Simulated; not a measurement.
# Run report: C12H28Al2Cl2, molecular dynamics (part 1 of 2)

System: C12H28Al2Cl2.
Method: RKS PBE-d3bj/def2-SVP.

The geometry comes from this level: r2SCAN-D4/def2-SVP.

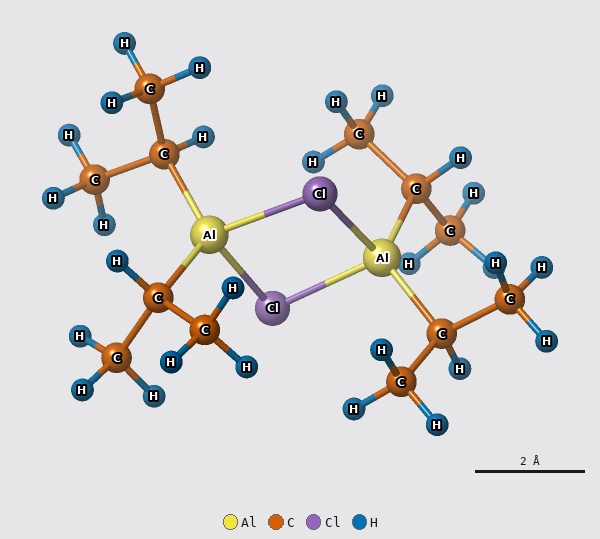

The structure as given in the input (ball-and-stick view, seen at a tilt). Sticks mark near contacts.

## The input
```yaml
crystal:
  periodic: [false, false, false]
  atoms:
    - {symbol: Al, position_ang: [1.344054, -0.669248, -0.296118]}
    - {symbol: C, position_ang: [2.176090, -1.476970, 1.292964]}
    - {symbol: C, position_ang: [3.443009, -0.714495, 1.709237]}
    - {symbol: C, position_ang: [2.478039, -2.963892, 1.050031]}
    - {symbol: C, position_ang: [2.051915, -0.798789, -2.129509]}
    - {symbol: C, position_ang: [1.643035, -2.141141, -2.761902]}
    - {symbol: C, position_ang: [1.722692, 0.370027, -3.065419]}
    - {symbol: Cl, position_ang: [0.756019, 1.535048, 0.227301]}
    - {symbol: Al, position_ang: [-1.482873, 0.884084, 0.420675]}
    - {symbol: C, position_ang: [-2.536785, 1.803876, -0.960345]}
    - {symbol: C, position_ang: [-1.967024, 1.704360, -2.379887]}
    - {symbol: C, position_ang: [-2.767668, 3.268653, -0.553376]}
    - {symbol: C, position_ang: [-1.957019, 0.781717, 2.326550]}
    - {symbol: C, position_ang: [-3.377951, 0.212275, 2.476187]}
    - {symbol: C, position_ang: [-0.958138, 0.018000, 3.203199]}
    - {symbol: Cl, position_ang: [-0.924627, -1.258397, -0.325814]}
    - {symbol: H, position_ang: [1.446579, -1.406500, 2.122894]}
    - {symbol: H, position_ang: [4.209114, -0.726018, 0.912341]}
    - {symbol: H, position_ang: [3.235277, 0.342270, 1.949432]}
    - {symbol: H, position_ang: [3.912609, -1.166014, 2.603400]}
    - {symbol: H, position_ang: [2.929113, -3.438021, 1.942109]}
    - {symbol: H, position_ang: [1.571248, -3.541965, 0.800567]}
    - {symbol: H, position_ang: [3.196123, -3.104310, 0.221816]}
    - {symbol: H, position_ang: [3.154131, -0.821891, -1.984805]}
    - {symbol: H, position_ang: [1.917274, -3.009786, -2.137733]}
    - {symbol: H, position_ang: [0.552224, -2.189864, -2.928833]}
    - {symbol: H, position_ang: [2.125005, -2.285844, -3.746864]}
    - {symbol: H, position_ang: [2.202449, 0.241306, -4.053623]}
    - {symbol: H, position_ang: [2.053343, 1.341624, -2.661586]}
    - {symbol: H, position_ang: [0.636145, 0.446562, -3.245426]}
    - {symbol: H, position_ang: [-3.523592, 1.292966, -0.951917]}
    - {symbol: H, position_ang: [-1.843808, 0.658329, -2.706832]}
    - {symbol: H, position_ang: [-2.622501, 2.204483, -3.117052]}
    - {symbol: H, position_ang: [-0.977177, 2.188757, -2.449765]}
    - {symbol: H, position_ang: [-3.240141, 3.362960, 0.439921]}
    - {symbol: H, position_ang: [-3.422190, 3.792382, -1.275026]}
    - {symbol: H, position_ang: [-1.818491, 3.833903, -0.520286]}
    - {symbol: H, position_ang: [-1.978704, 1.836877, 2.674268]}
    - {symbol: H, position_ang: [-3.705680, 0.209157, 3.532632]}
    - {symbol: H, position_ang: [-3.433047, -0.834555, 2.125584]}
    - {symbol: H, position_ang: [-4.127474, 0.788796, 1.906503]}
    - {symbol: H, position_ang: [-0.886330, -1.041450, 2.899083]}
    - {symbol: H, position_ang: [0.057331, 0.445071, 3.148770]}
    - {symbol: H, position_ang: [-1.261608, 0.025683, 4.266663]}
basis:
  gaussian: {orbitals: def2-SVP}
hamiltonian: {xc: {name: PBE}, dispersion: d3bj}
md: {timestep: 1 fs, n_steps: 15, ensemble: nvt_nose_hoover, temperature: 500, initial_velocities: maxwell_boltzmann, seed: 362}
scf: {omitted_lower_state_checks: [starts]}
```

Hardware: 2 CPU threads, shared host.

Launched with:
```bash
dft run in.yaml --threads 2 --pin off --events-out ev --progress --plain --max-ram 32768MiB --backend cuda --devices 0, --max-vram 18GiB
```

## The program's output
```
Functional definition: PBE
  name "PBE"
  cite "Perdew, Burke & Ernzerhof, Phys. Rev. Lett. 77, 3865 (1996) doi:10.1103/PhysRevLett.77.3865"
  parent pbe
  parameter kappa = 0.804
  parameter beta = 0.06672455060314922
  exchange = pbe_x(kappa = kappa, mu = beta*pi^2/3)
  correlation = pbe_c(beta = beta)
these checks for a lower state are left out or cut short: starts
4296 factors; their error is unknown
mean field evaluation 1: about -51039.4046 eV, gradient 1.4e2 eV
mean field evaluation 2: about -50928.5128 eV, gradient 2.4e2 eV
mean field evaluation 4: about -51088.0119 eV, gradient 1.5e1 eV
mean field evaluation 8: about -51088.5994 eV, gradient 2.4e-1 eV
mean field evaluation 16: about -51088.3931 eV, gradient 3.8e-3 eV
mean field -51088.39309685 eV, -1877.4638173526 hartree, gradient 2.6e-5 eV, S^2 0.000000; 0 other end points of the search recorded, 0 dependent functions left out
the calculation of the forces begins
reference -51088.39315892 eV, -1877.4638196338 hartree; 80, 80 occupied and 300, 300 virtual orbitals, 4296 factors
md step     0: t =     0.00 fs  T =   500.0 K  F+E_penalty+E_count = -51089.86244869 eV  E_kin = 2.714460 eV  conserved = -51087.14798871 eV  (31 SCF iters)
these checks for a lower state are left out or cut short: starts, cluster_reference, orbital_swaps, neighbouring_geometries, increment
4296 factors; their error is unknown
mean field -51088.17138247 eV, -1877.4556694996 hartree, gradient 2.6e-5 eV, S^2 0.000000; 0 other end points of the search recorded, 0 dependent functions left out
[... from here on the field's lines of each further geometry are left out, up to the last ...]
md step     1: t =     1.00 fs  T =   461.7 K  F+E_penalty+E_count = -51089.64012227 eV  E_kin = 2.506638 eV  conserved = -51087.13348908 eV  (30 SCF iters, 3 dispersion substeps)
md step     2: t =     2.00 fs  T =   378.4 K  F+E_penalty+E_count = -51089.15965382 eV  E_kin = 2.054111 eV  conserved = -51087.10559002 eV  (30 SCF iters, 3 dispersion substeps)
md step     3: t =     3.00 fs  T =   317.7 K  F+E_penalty+E_count = -51088.82433909 eV  E_kin = 1.724726 eV  conserved = -51087.09978474 eV  (32 SCF iters, 3 dispersion substeps)
md step     4: t =     4.00 fs  T =   298.9 K  F+E_penalty+E_count = -51088.73485097 eV  E_kin = 1.622527 eV  conserved = -51087.11272532 eV  (32 SCF iters, 3 dispersion substeps)
md step     5: t =     5.00 fs  T =   291.9 K  F+E_penalty+E_count = -51088.70657835 eV  E_kin = 1.584964 eV  conserved = -51087.12236440 eV  (31 SCF iters, 3 dispersion substeps)
md step     6: t =     6.00 fs  T =   268.0 K  F+E_penalty+E_count = -51088.57808276 eV  E_kin = 1.454966 eV  conserved = -51087.12432469 eV  (31 SCF iters, 3 dispersion substeps)
md step     7: t =     7.00 fs  T =   222.6 K  F+E_penalty+E_count = -51088.32200883 eV  E_kin = 1.208491 eV  conserved = -51087.11525015 eV  (32 SCF iters, 3 dispersion substeps)
md step     8: t =     8.00 fs  T =   184.4 K  F+E_penalty+E_count = -51088.09514511 eV  E_kin = 1.001026 eV  conserved = -51087.09640793 eV  (32 SCF iters, 3 dispersion substeps)
md step     9: t =     9.00 fs  T =   199.9 K  F+E_penalty+E_count = -51088.17573562 eV  E_kin = 1.085453 eV  conserved = -51087.09323085 eV  (32 SCF iters, 3 dispersion substeps)
md step    10: t =    10.00 fs  T =   272.9 K  F+E_penalty+E_count = -51088.59674814 eV  E_kin = 1.481484 eV  conserved = -51087.11917953 eV  (32 SCF iters, 3 dispersion substeps)
md step    11: t =    11.00 fs  T =   340.1 K  F+E_penalty+E_count = -51088.98297492 eV  E_kin = 1.846444 eV  conserved = -51087.14184779 eV  (31 SCF iters, 3 dispersion substeps)
md step    12: t =    12.00 fs  T =   345.6 K  F+E_penalty+E_count = -51089.00248225 eV  E_kin = 1.876008 eV  conserved = -51087.13348282 eV  (30 SCF iters, 3 dispersion substeps)
md step    13: t =    13.00 fs  T =   307.9 K  F+E_penalty+E_count = -51088.77073516 eV  E_kin = 1.671564 eV  conserved = -51087.10790520 eV  (30 SCF iters, 3 dispersion substeps)
md step    14: t =    14.00 fs  T =   287.2 K  F+E_penalty+E_count = -51088.65016746 eV  E_kin = 1.559264 eV  conserved = -51087.10133342 eV  (31 SCF iters, 3 dispersion substeps)
the calculation of the forces begins
reference -51087.28670967 eV, -1877.4231583737 hartree; 80, 80 occupied and 300, 300 virtual orbitals, 4296 factors
these checks for a lower state are left out or cut short: starts
4296 factors; their error is unknown
mean field evaluation 128: about -51087.2866 eV, gradient 2.5e-5 eV
mean field -51087.28664745 eV, -1877.4231560870 hartree, gradient 2.5e-5 eV, S^2 0.000000; 0 other end points of the search recorded, 0 dependent functions left out
the calculation of the forces begins
reference -51087.28670967 eV, -1877.4231583737 hartree; 80, 80 occupied and 300, 300 virtual orbitals, 4296 factors
md step    15: t =    15.00 fs  T =   303.0 K  F+E_penalty+E_count = -51088.74720446 eV  E_kin = 1.645058 eV  conserved = -51087.11439619 eV  (14 SCF iters, 3 dispersion substeps)
```

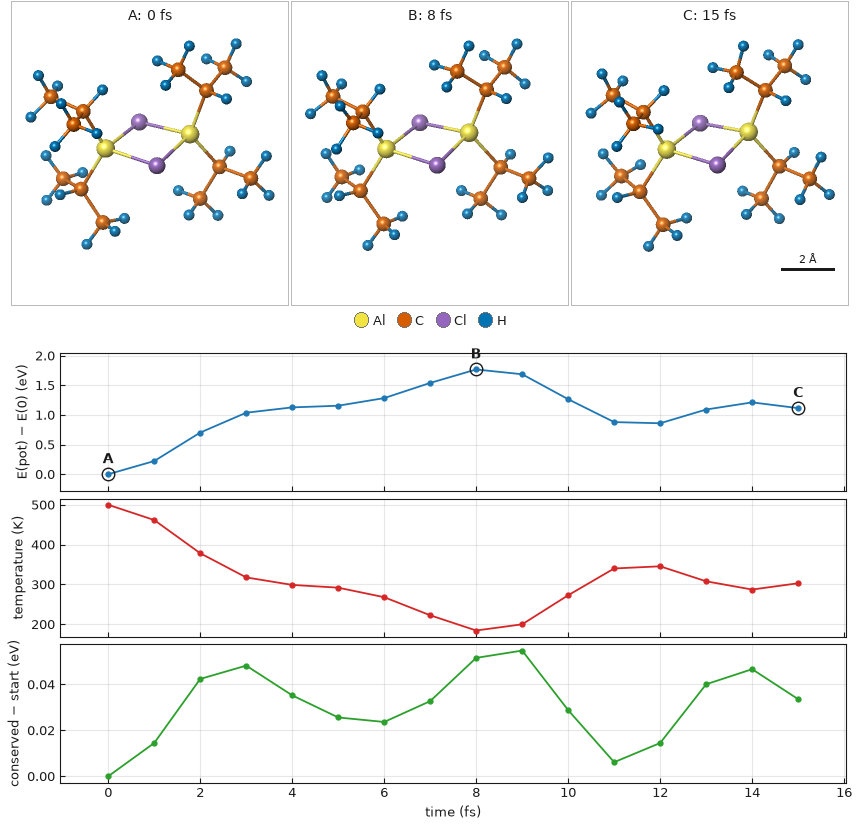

Frames of the molecular dynamics (ball-and-stick, seen at a tilt) above the curves, on which the letters mark them. The trajectory kept here has 16 frames over 15 fs. The temperature starts at 500 K, ranges from 184 to 500 K and averages 280 K over the second half. The potential energy ends 1.115 eV above its first value. The conserved quantity stays within 0.055 eV. After an unweighted best fit of the last frame on the first, the root-mean-square displacement is 0.17 Å, and H42 has moved furthest (0.32 Å).

```
Total energy: -51088.74726668 eV, -1877.4768328539 hartree
Atom 0 at     1.306583    -0.628889    -0.335404 Å, force     1.097381    -0.263623    -0.034051 eV/Å
Atom 1 at     2.208520    -1.434589     1.297984 Å, force    -1.269883     0.032512     0.471091 eV/Å
Atom 2 at     3.471085    -0.709068     1.756557 Å, force    -0.548045    -0.409806     1.729417 eV/Å
Atom 3 at     2.418843    -2.932358     1.135868 Å, force    -0.892334    -1.291469     0.093212 eV/Å
Atom 4 at     2.141670    -0.746119    -2.188729 Å, force     0.680752    -0.846238     0.572804 eV/Å
Atom 5 at     1.694066    -2.219837    -2.659685 Å, force     1.039917     0.210279    -0.353018 eV/Å
Atom 6 at     1.744500     0.416265    -3.131323 Å, force    -1.333966    -0.111447     0.054609 eV/Å
Atom 7 at     0.742740     1.540068     0.256119 Å, force    -0.175720     0.042968    -0.025172 eV/Å
Atom 8 at    -1.486872     0.784809     0.453559 Å, force    -0.582400     0.897424    -1.297164 eV/Å
Atom 9 at    -2.546213     1.783753    -0.947606 Å, force    -1.403098     0.395034     0.096139 eV/Å
Atom 10 at    -1.988974     1.750305    -2.361783 Å, force     0.878657    -1.167440    -1.056876 eV/Å
Atom 11 at    -2.688459     3.280989    -0.542328 Å, force     0.044947    -0.037601    -1.274950 eV/Å
Atom 12 at    -1.931955     0.752647     2.319826 Å, force    -0.721014     1.475772     0.402243 eV/Å
Atom 13 at    -3.340362     0.221245     2.583577 Å, force    -0.550635     1.444147    -0.479695 eV/Å
Atom 14 at    -0.886322     0.023563     3.098511 Å, force     0.485508    -0.889580     0.419499 eV/Å
Atom 15 at    -1.008917    -1.269523    -0.421311 Å, force     0.460358    -0.243868     0.004406 eV/Å
Atom 16 at     1.434952    -1.332422     2.134971 Å, force     0.555652     0.007421    -0.634996 eV/Å
Atom 17 at     4.181710    -0.662177     0.950174 Å, force     0.987606     0.279433    -0.688971 eV/Å
Atom 18 at     3.162719     0.296277     2.100371 Å, force     0.383452     0.293686    -0.146084 eV/Å
Atom 19 at     3.986290    -1.205567     2.680832 Å, force    -0.663526     0.415836    -1.220310 eV/Å
Atom 20 at     2.874546    -3.325732     2.089755 Å, force    -0.021609    -0.095452    -0.506603 eV/Å
Atom 21 at     1.402462    -3.484875     1.030786 Å, force     1.210045     0.570135    -0.018096 eV/Å
Atom 22 at     3.065327    -3.248546     0.265247 Å, force    -0.239973     0.238764     0.471233 eV/Å
Atom 23 at     3.317350    -0.789964    -2.034508 Å, force    -1.802166     0.170093    -0.201140 eV/Å
Atom 24 at     2.094191    -3.021893    -1.977523 Å, force    -0.143828     0.534849     0.109754 eV/Å
Atom 25 at     0.576198    -2.363721    -2.647046 Å, force     0.553222     0.168075    -0.482620 eV/Å
Atom 26 at     2.199486    -2.547429    -3.650453 Å, force    -1.010824     0.632460     0.737812 eV/Å
Atom 27 at     2.109334     0.266400    -4.170223 Å, force     0.026632     0.054602    -0.016209 eV/Å
Atom 28 at     2.010242     1.453988    -2.804441 Å, force     0.441785    -0.495068     0.139127 eV/Å
Atom 29 at     0.602232     0.514568    -3.184859 Å, force     0.925348    -0.388513    -0.153409 eV/Å
Atom 30 at    -3.664280     1.395431    -0.991691 Å, force     1.706207     0.187603     0.214783 eV/Å
Atom 31 at    -2.055076     0.685885    -2.789922 Å, force     0.344600     0.989534     0.298001 eV/Å
Atom 32 at    -2.525145     2.391421    -3.100590 Å, force    -0.241015     0.036687     0.236985 eV/Å
Atom 33 at    -0.903003     2.116914    -2.437189 Å, force    -0.903517    -0.522779     0.249424 eV/Å
Atom 34 at    -2.932011     3.385097     0.519209 Å, force    -0.323153     0.446883     0.356349 eV/Å
Atom 35 at    -3.432848     3.787221    -1.241842 Å, force     0.166118    -0.317735     0.871442 eV/Å
Atom 36 at    -1.755981     3.844476    -0.785932 Å, force     0.102769    -0.187570     0.424460 eV/Å
Atom 37 at    -1.927529     1.877820     2.627217 Å, force     0.029936    -1.222600    -0.309479 eV/Å
Atom 38 at    -3.644038     0.375849     3.629428 Å, force    -0.058682    -0.127681     0.409495 eV/Å
Atom 39 at    -3.474730    -0.809963     2.323546 Å, force     0.107265    -1.435394    -0.111295 eV/Å
Atom 40 at    -4.119139     0.735480     1.964973 Å, force     0.206532     0.113716     0.135490 eV/Å
Atom 41 at    -0.664942    -0.994308     2.681194 Å, force     0.048793     0.326999     0.011292 eV/Å
Atom 42 at     0.035812     0.611030     3.138473 Å, force     0.574111     0.005300    -0.008266 eV/Å
Atom 43 at    -1.180743    -0.182257     4.137855 Å, force    -0.172203     0.083653     0.509339 eV/Å
Dipole moment:    -0.060151    -0.041384     0.088150 e Å
Checks for a lower state left out: starts
```

Cost: the run behind this (44 atoms in its input) needed 49 s on one NVIDIA H100 GPU, with 2 threads of AMD EPYC 7R13. The machine and GPU were shared, and the program was a development build.
